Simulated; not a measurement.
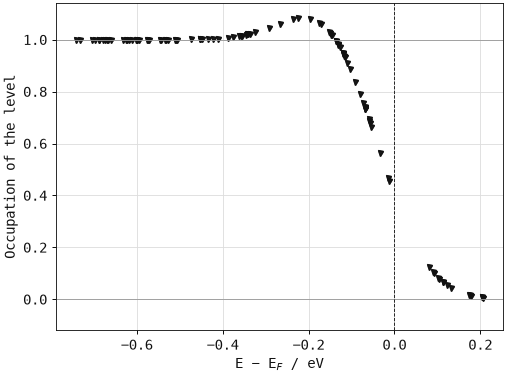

Occupations of the one-electron levels of the k mesh against their energy, from a run on Na₄NO, space group P4/mmm, 6 atoms in the cell, with the program.

### Which smearing scheme was used (Fermi-Dirac, Gaussian, Methfessel-Paxton or cold), and about what width?

cold (Marzari-Vanderbilt) smearing with a width of 0.15 eV. The occupations overshoot 1 below the Fermi level (up to 1.08) but never turn negative, and they are not symmetric about it.

Run time: the run behind this (6 atoms in its input) took 39 s (wall time) on one thread of Arm Neoverse V2. The host was shared, so the time is rough. The program was a development build.
